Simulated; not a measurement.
# Phonon dispersion of ScAl₃

ScAl₃, cubic, space group Pm3̄m (No. 221), a = 4.106 Å. Frequencies computed with PBE by density-functional perturbation theory on 3 × 3 × 3 wavevectors (a plane-wave cutoff of 420 eV and 9 × 9 × 9 k-points), at the computed lattice constants. Dots mark the points of the path between which the lines are smooth curves.

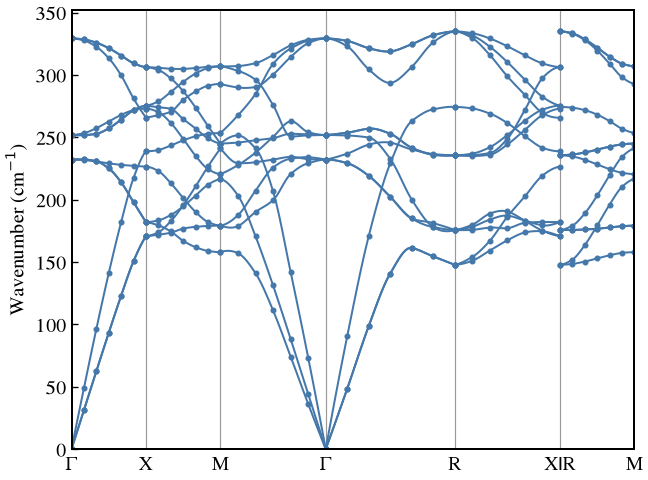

**What do the slopes of the acoustic branches at Γ tell?** The slopes of the acoustic branches next to Γ give speeds of sound towards X of 4.6 km/s for the two transverse waves and 7.2 km/s for the longitudinal one.

**Which of the acoustic branches coincide along a line from Γ?** Along Γ–X, for example, the two lowest branches coincide: they are the transverse acoustic pair, which reaches 171 cm⁻¹ at X.

**What is the highest frequency on the path, in cm⁻¹ and in THz?** 335 cm⁻¹, which is 10.04 THz.

**How many atoms does the primitive cell hold, judging by the number of branches?** Four: there are 12 branches, three for each atom.

Measured cost: 21 s on 1 × NVIDIA GB200 (shared by up to 2 runs) with 16 threads of Arm Neoverse V2, shared host (DFPT phonons and electron-phonon coupling, PBE, ScAl3, 4 atoms, k-mesh 9×9×9, cutoff 420 eV, q-mesh 3×3×3, dense mesh 12×12×12).
